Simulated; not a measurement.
**BeSe− (doublet): from Hartree-Fock to the top rungs, aug-cc-pVDZ**

How much of the correlation energy of BeSe− (doublet) does each wave-function method recover here?

Method: aug-cc-pVDZ, core rule «outside noble gas», up to 15 orbitals frozen; program: unnamed code, Gaussian basis.

To be run: UHF; CCSD(T) on ROHF; CCSD(T) on UHF; BCCD(T) on ROHF; CISD; CCSDT(Q) on ROHF; CCSDT(Q) on UHF; CASSCF and MRCISD+Q, 9 electrons in 8 orbitals; CASSCF and MRCISD+Q(relaxed), 9 electrons in 8 orbitals; CASSCF and NEVPT2, 9 electrons in 8 orbitals.

31 further runs of the same task are left out: 10 for a known fault of the program, 1 for a mislabelled method, 10 that didn't finish, 10 set aside as unsound or not needed.

## 1. The system

The geometry is a PBE0/def2-TZVPD stationary point (not a proven minimum) of the parent state, kept for this charge and spin. No spin-orbit coupling is included. The filled d shell of Se may be among the frozen orbitals whatever the setting's name suggests; the logs give the count.

2 atoms, charge -1, spin multiplicity 2.

Atoms are counted from 1 here; the program's logs count them from 0.

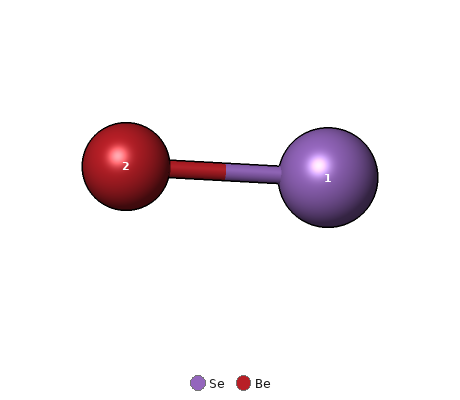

The geometry (selenium purple, beryllium red); atoms are numbered from 1 in the order of the file.

Coordinates:

```xyz
2

Se    0.00000    0.00000    0.00000
Be    0.00000    0.00000    2.17080
```

In the tables R marks a restricted open-shell determinant and U an unrestricted one; 'valence' is the active space of 9 electrons in 8 orbitals; energies count from the table's Hartree-Fock row.

## 2. UHF

The input, in.yaml:

```yaml
crystal:
  periodic: [false, false, false]
  atoms:
    - {symbol: Se, position_ang: [0.000000, 0.000000, 0.000000]}
    - {symbol: Be, position_ang: [0.000000, 0.000000, 2.170800]}
basis:
  gaussian: {orbitals: aug-cc-pVDZ}
total_charge: -1
magnetization: {spin_polarized: true, initial_magnetization: 1}
hamiltonian: {xc: hf}
output: {orbitals: {seedname: orbitals}}
```

Launch:

```console
> dft run in.yaml --threads 1 --pin off --events-out ev --progress --plain --max-ram 2393MiB
```

Log:

```text
Functional definition: HF
  name "HF"
  cite "Fock, Z. Phys. 61, 126 (1930) doi:10.1007/BF01340294"
  parent pbe
  exchange = exact_x
  correlation = 0
619 factors; integrals over basis functions are off by at most 5.8e-4 eV
mean field evaluation 1: about -65700.3803 eV, gradient 7.7e0 eV
mean field evaluation 2: about -65700.4109 eV, gradient 7.8e0 eV
mean field evaluation 4: about -65701.4899 eV, gradient 1.9e0 eV
mean field evaluation 8: about -65701.7205 eV, gradient 5.6e-1 eV
mean field evaluation 16: about -65701.7458 eV, gradient 2.3e-4 eV
mean field evaluation 32: about -65688.1051 eV, gradient 1.8e1 eV
mean field -65701.74581173 eV, -2414.4946243381 hartree, gradient 2.5e-5 eV, S^2 0.760358; 0 other end points of the search recorded, 0 dependent functions left out
reference -65701.74581173 eV, -2414.4946243381 hartree; 20, 19 occupied and 39, 40 virtual orbitals, 619 factors
Total energy: -65701.74581173 eV, -2414.4946243381 hartree
```

It took 1.5 s on 1 thread of Arm Neoverse V1, shared host.

From the report: ⟨S²⟩ of the determinant 0.760 (pure doublet: 0.75).

## 3. CCSD(T) on ROHF

Changes to in.yaml since step 2:

```diff
@@ -8,4 +8,3 @@
 total_charge: -1
-magnetization: {spin_polarized: true, initial_magnetization: 1}
-hamiltonian: {xc: hf}
-output: {orbitals: {seedname: orbitals}}
+magnetization: {spin_polarized: false, initial_magnetization: 1}
+correlation: {method: ccsd_t, electrons: outside_noble_gas}
```

Same command.

Log, cut to the lines that bear on the results:

```text
Functional definition: HF
  name "HF"
  cite "Fock, Z. Phys. 61, 126 (1930) doi:10.1007/BF01340294"
  parent pbe
[...]
619 factors; integrals over basis functions are off by at most 5.8e-4 eV
[...]
mean field -65701.71764526 eV, -2414.4935892397 hartree, gradient 1.5e-6 eV, S^2 0.750000; 8 other end points of the search recorded, 0 dependent functions left out
[...]
determinant -65701.71764526 eV, -2414.4935892397 hartree, with singles and doubles -65706.31806521 eV, -2414.6626515543 hartree
determinant -65700.22374734 eV, -2414.4386895037 hartree, with singles and doubles -65704.84967479 eV, -2414.6086892017 hartree
determinant -65698.56959732 eV, -2414.3779006114 hartree, with singles and doubles -65703.44030822 eV, -2414.5568959357 hartree
determinant -65698.54785769 eV, -2414.3771016948 hartree, with singles and doubles -65703.24810075 eV, -2414.5498324414 hartree
15 core orbitals not correlated: weight in the atoms' cores, before any rotation towards them, 1.000 or more for the frozen orbitals, at most 0.000 for the correlated occupied ones
reference -65701.71764526 eV, -2414.4935892397 hartree; 5, 4 occupied and 39, 40 virtual orbitals, 619 factors
second order -4.17483344 eV of doubles, -0.01334528 eV of singles
cycle   1  -4.60110424 eV  change   -6.8e-4 eV  update   1.3e-3
[...]
cycle   9  -4.60180892 eV  change    4.1e-6 eV  update   3.0e-6
perturbative correction -0.24767309 eV, -0.0091018181 hartree
Total energy: -65706.56712727 eV, -2414.6718044165 hartree
```

Wall time 8 s (1 thread of Arm Neoverse V1, shared host).

From the report: correlation -4.8495 eV; T1 0.035; largest double amplitude 0.03.

## 4. CCSD(T) on UHF

Changes to in.yaml since step 3:

```diff
@@ -8,3 +8,3 @@
 total_charge: -1
-magnetization: {spin_polarized: false, initial_magnetization: 1}
+magnetization: {spin_polarized: true, initial_magnetization: 1}
 correlation: {method: ccsd_t, electrons: outside_noble_gas}
```

Same command.

Log, cut to the lines that bear on the results:

```text
Functional definition: HF
  name "HF"
  cite "Fock, Z. Phys. 61, 126 (1930) doi:10.1007/BF01340294"
  parent pbe
[...]
619 factors; integrals over basis functions are off by at most 5.8e-4 eV
[...]
mean field -65701.74581173 eV, -2414.4946243381 hartree, gradient 5.8e-6 eV, S^2 0.760358; 5 other end points of the search recorded, 0 dependent functions left out
determinant -65701.74581173 eV, -2414.4946243381 hartree, with singles and doubles -65706.30754460 eV, -2414.6622649293 hartree
determinant -65700.31920267 eV, -2414.4421974224 hartree, with singles and doubles -65704.85429082 eV, -2414.6088588378 hartree
determinant -65699.52534019 eV, -2414.4130235142 hartree, with singles and doubles -65703.21514406 eV, -2414.5486213055 hartree
determinant -65699.45191473 eV, -2414.4103251783 hartree, with singles and doubles -65703.18134473 eV, -2414.5473792031 hartree
15 core orbitals not correlated: weight in the atoms' cores, before any rotation towards them, 1.000 or more for the frozen orbitals, at most 0.000 for the correlated occupied ones
reference -65701.74581173 eV, -2414.4946243381 hartree; 5, 4 occupied and 39, 40 virtual orbitals, 619 factors
second order -4.17313601 eV of doubles, -0.00000000 eV of singles
cycle   1  -4.56008336 eV  change   -5.1e-2 eV  update   2.0e-2
[...]
cycle  11  -4.57417325 eV  change    2.5e-6 eV  update   7.0e-6
perturbative correction -0.24679729 eV, -0.0090696332 hartree
Total energy: -65706.56678227 eV, -2414.6717917380 hartree
```

Run time: 7 s. Hardware: 1 thread of Arm Neoverse V1, shared host.

From the report: ⟨S²⟩ of the determinant 0.760 (pure doublet: 0.75); correlation -4.8210 eV; T1 0.029; largest double amplitude 0.03.

## 5. BCCD(T) on ROHF

Changes to in.yaml since step 4:

```diff
@@ -8,3 +8,3 @@
 total_charge: -1
-magnetization: {spin_polarized: true, initial_magnetization: 1}
-correlation: {method: ccsd_t, electrons: outside_noble_gas}
+magnetization: {spin_polarized: false, initial_magnetization: 1}
+correlation: {method: bccd_t, electrons: outside_noble_gas}
```

Same command.

Log, cut to the lines that bear on the results:

```text
Functional definition: HF
  name "HF"
  cite "Fock, Z. Phys. 61, 126 (1930) doi:10.1007/BF01340294"
  parent pbe
[...]
619 factors; integrals over basis functions are off by at most 5.8e-4 eV
[...]
mean field -65701.71764526 eV, -2414.4935892397 hartree, gradient 1.5e-6 eV, S^2 0.750000; 8 other end points of the search recorded, 0 dependent functions left out
[...]
determinant -65701.71764526 eV, -2414.4935892397 hartree, with singles and doubles -65706.31806521 eV, -2414.6626515543 hartree
determinant -65700.22374734 eV, -2414.4386895037 hartree, with singles and doubles -65704.84967479 eV, -2414.6086892017 hartree
determinant -65698.56959732 eV, -2414.3779006114 hartree, with singles and doubles -65703.44030822 eV, -2414.5568959357 hartree
determinant -65698.54785769 eV, -2414.3771016948 hartree, with singles and doubles -65703.24810075 eV, -2414.5498324414 hartree
15 core orbitals not correlated: weight in the atoms' cores, before any rotation towards them, 1.000 or more for the frozen orbitals, at most 0.000 for the correlated occupied ones
reference -65701.71764526 eV, -2414.4935892397 hartree; 5, 4 occupied and 39, 40 virtual orbitals, 619 factors
second order -4.17483344 eV of doubles, -0.01334528 eV of singles
cycle   1  -4.57954732 eV  change    2.1e-2 eV  update   2.4e-2
[...]
cycle  10  -4.58118033 eV  change    1.4e-6 eV  update   1.1e-5
perturbative correction -0.26654032 eV, -0.0097951759 hartree
Total energy: -65706.56536591 eV, -2414.6717396875 hartree
```

Run time: 8.5 s. Hardware: 1 thread of Arm Neoverse V1, shared host.

From the report: correlation -4.8477 eV; largest double amplitude 0.04.

## 6. CISD

Changes to in.yaml since step 5:

```diff
@@ -9,2 +9,2 @@
 magnetization: {spin_polarized: false, initial_magnetization: 1}
-correlation: {method: bccd_t, electrons: outside_noble_gas}
+correlation: {active_space: {ras: {orbitals: [4, 1, 39], electrons: 9, max_holes: 2, max_particles: 2}, fixed_orbitals: true}}
```

Same command.

Log:

```text
Functional definition: HF
  name "HF"
  cite "Fock, Z. Phys. 61, 126 (1930) doi:10.1007/BF01340294"
  parent pbe
  exchange = exact_x
  correlation = 0
619 factors; integrals over basis functions are off by at most 5.8e-4 eV
mean field evaluation 1: about -65700.3076 eV, gradient 1.0e1 eV
mean field evaluation 2: about -65700.3397 eV, gradient 1.0e1 eV
mean field evaluation 4: about -65701.5161 eV, gradient 2.0e0 eV
mean field evaluation 8: about -65701.6953 eV, gradient 8.7e-1 eV
mean field evaluation 16: about -65701.7176 eV, gradient 2.1e-6 eV
mean field evaluation 32: about -65700.2438 eV, gradient 7.0e-1 eV
mean field evaluation 64: about -65700.2237 eV, gradient 4.5e-4 eV
mean field -65701.71764526 eV, -2414.4935892397 hartree, gradient 1.5e-6 eV, S^2 0.750000; 5 other end points of the search recorded, 0 dependent functions left out
reference -65701.71764526 eV, -2414.4935892397 hartree; 20, 19 occupied and 39, 40 virtual orbitals, 619 factors
state -65706.00438704 eV, -2414.6511240944 hartree
Total energy: -65706.00438704 eV, -2414.6511240944 hartree
```

Wall time 3.9 s (1 thread of Arm Neoverse V1, shared host).

From the report: 16,942 determinants.

## 7. CCSDT(Q) on ROHF

Changes to in.yaml since step 6:

```diff
@@ -9,2 +9,2 @@
 magnetization: {spin_polarized: false, initial_magnetization: 1}
-correlation: {active_space: {ras: {orbitals: [4, 1, 39], electrons: 9, max_holes: 2, max_particles: 2}, fixed_orbitals: true}}
+correlation: {method: ccsdt_q, electrons: outside_noble_gas}
```

Same command.

Log, cut to the lines that bear on the results:

```text
Functional definition: HF
  name "HF"
  cite "Fock, Z. Phys. 61, 126 (1930) doi:10.1007/BF01340294"
  parent pbe
[...]
1011 factors; integrals over basis functions are off by at most 2.0e-7 eV
[...]
mean field -65701.71767388 eV, -2414.4935902913 hartree, gradient 1.7e-6 eV, S^2 0.750000; 7 other end points of the search recorded, 0 dependent functions left out
[...]
determinant -65701.71767388 eV, -2414.4935902913 hartree, with singles and doubles -65706.31809650 eV, -2414.6626527042 hartree
determinant -65700.22376153 eV, -2414.4386900253 hartree, with singles and doubles -65704.84970323 eV, -2414.6086902469 hartree
determinant -65698.56962563 eV, -2414.3779016518 hartree, with singles and doubles -65703.43827827 eV, -2414.5568213365 hartree
determinant -65698.54787952 eV, -2414.3771024971 hartree, with singles and doubles -65703.24813375 eV, -2414.5498336542 hartree
15 core orbitals not correlated: weight in the atoms' cores, before any rotation towards them, 1.000 or more for the frozen orbitals, at most 0.000 for the correlated occupied ones
reference -65701.71767388 eV, -2414.4935902913 hartree; 5, 4 occupied and 39, 40 virtual orbitals, 1011 factors
second order -4.17484135 eV of doubles, -0.01334544 eV of singles
cycle   1  -4.40429725 eV  change   -2.2e-1 eV  update   1.0e-1
[...]
cycle  22  -4.87965559 eV  change   -3.4e-7 eV  update   5.7e-7
perturbative correction -0.01516142 eV, -0.0005571718 hartree
Total energy: -65706.61249088 eV, -2414.6734714983 hartree
```

Wall time 52 s (1 thread of Arm Neoverse V1, shared host); peak memory 0.61 GiB.

From the report: correlation -4.8948 eV; T1 0.038; largest double amplitude 0.04.

(Part 1 of 2 ends here.)
